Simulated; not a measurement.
Run report: C7H15AlO, single-point calculation

System: C7H15AlO (Al(CO)Et3).
Method: RHF, rpa/def2-SVPD.

The geometry comes from this level: PBE-D4/def2-SVP.

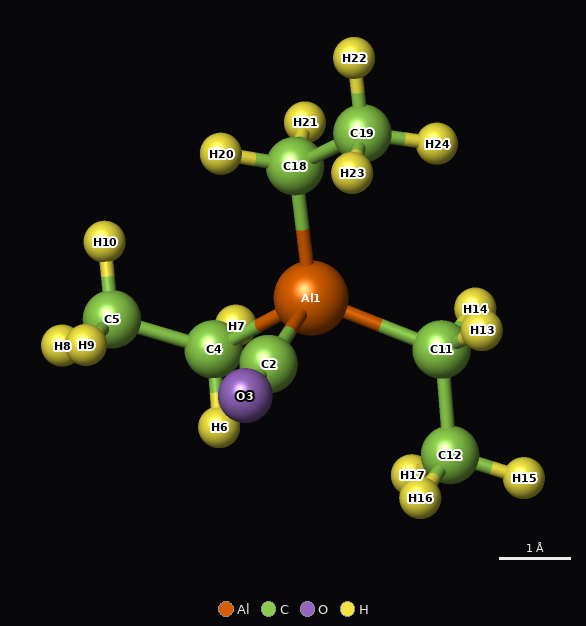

Figure 1. The input geometry (ball-and-stick view, seen at a tilt; atoms are numbered from 1 in the order of the input). Sticks mark near contacts.

**The input**
```yaml
crystal:
  periodic: [false, false, false]
  atoms:
    - {symbol: Al, position_ang: [0.008003, 0.000973, -0.160323]}
    - {symbol: C, position_ang: [-0.023016, 0.111655, 1.950901]}
    - {symbol: O, position_ang: [-0.071184, 0.111938, 3.094056]}
    - {symbol: C, position_ang: [1.970374, 0.258160, -0.469734]}
    - {symbol: C, position_ang: [2.897860, -0.848619, 0.050704]}
    - {symbol: H, position_ang: [2.285266, 1.251353, -0.079256]}
    - {symbol: H, position_ang: [2.072649, 0.348695, -1.577296]}
    - {symbol: H, position_ang: [3.963868, -0.685991, -0.220943]}
    - {symbol: H, position_ang: [2.863089, -0.932803, 1.158440]}
    - {symbol: H, position_ang: [2.614477, -1.845925, -0.346849]}
    - {symbol: C, position_ang: [-1.229088, 1.525427, -0.561944]}
    - {symbol: C, position_ang: [-0.705581, 2.931112, -0.234702]}
    - {symbol: H, position_ang: [-2.217272, 1.350182, -0.081301]}
    - {symbol: H, position_ang: [-1.431434, 1.440408, -1.656373]}
    - {symbol: H, position_ang: [-1.401660, 3.737886, -0.553757]}
    - {symbol: H, position_ang: [-0.539121, 3.069454, 0.855786]}
    - {symbol: H, position_ang: [0.268698, 3.135038, -0.727451]}
    - {symbol: C, position_ang: [-0.725843, -1.864569, -0.287209]}
    - {symbol: C, position_ang: [-2.182800, -2.062272, 0.152289]}
    - {symbol: H, position_ang: [-0.052465, -2.578135, 0.237890]}
    - {symbol: H, position_ang: [-0.616464, -2.119586, -1.368897]}
    - {symbol: H, position_ang: [-2.553689, -3.094658, -0.031674]}
    - {symbol: H, position_ang: [-2.321458, -1.865642, 1.237887]}
    - {symbol: H, position_ang: [-2.873168, -1.374092, -0.380255]}
basis:
  gaussian: {orbitals: def2-SVPD}
hamiltonian: {xc: {name: HF}}
correlation: {method: rpa, electrons: outside_noble_gas}
scf: {omitted_lower_state_checks: [starts]}
```

Launch command:
```bash
dft run in.yaml --threads 4 --pin off --events-out ev --progress --plain --max-ram 6963MiB
```

**The program's output**
```
Functional definition: HF
  name "HF"
  cite "Fock, Z. Phys. 61, 126 (1930) doi:10.1007/BF01340294"
  parent pbe
  exchange = exact_x
  correlation = 0
these checks for a lower state are left out or cut short: starts
3034 factors; integrals over basis functions are off by at most 1.2e-3 eV
mean field evaluation 1: about -16054.6226 eV, gradient 5.0e1 eV
mean field evaluation 2: about -16055.2150 eV, gradient 5.1e1 eV
mean field evaluation 4: about -16061.8279 eV, gradient 8.1e0 eV
mean field evaluation 8: about -16061.9920 eV, gradient 4.9e-1 eV
mean field -16061.99291014 eV, -590.2673522378 hartree, gradient 2.8e-6 eV, S^2 0.000000; 0 other end points of the search recorded, 0 dependent functions left out
13 core orbitals not correlated: weight in the atoms' cores, before any rotation towards them, 1.000 or more for the frozen orbitals, at most 0.000 for the correlated occupied ones
reference -16061.99291014 eV, -590.2673522378 hartree; 26, 26 occupied and 268, 268 virtual orbitals, 3034 factors
Total energy: -16103.52412999 eV, -591.7935964166 hartree
Checks for a lower state left out: starts
```

**Key numbers**

```json
{"quantity": "outcome", "value": "converged"}
{"quantity": "total energy", "value": "−16103.5241 eV"}
{"quantity": "mean-field energy", "value": "−16061.9929 eV"}
{"quantity": "SCF solution under orbital rotations", "value": "stable"}
{"quantity": "hardware", "value": "4 threads of Arm Neoverse V2, 23 GiB of memory available, shared host"}
{"quantity": "wall time", "value": "19 s (CPU time 71 s)"}
{"quantity": "peak memory", "value": "1.6 GiB"}
```
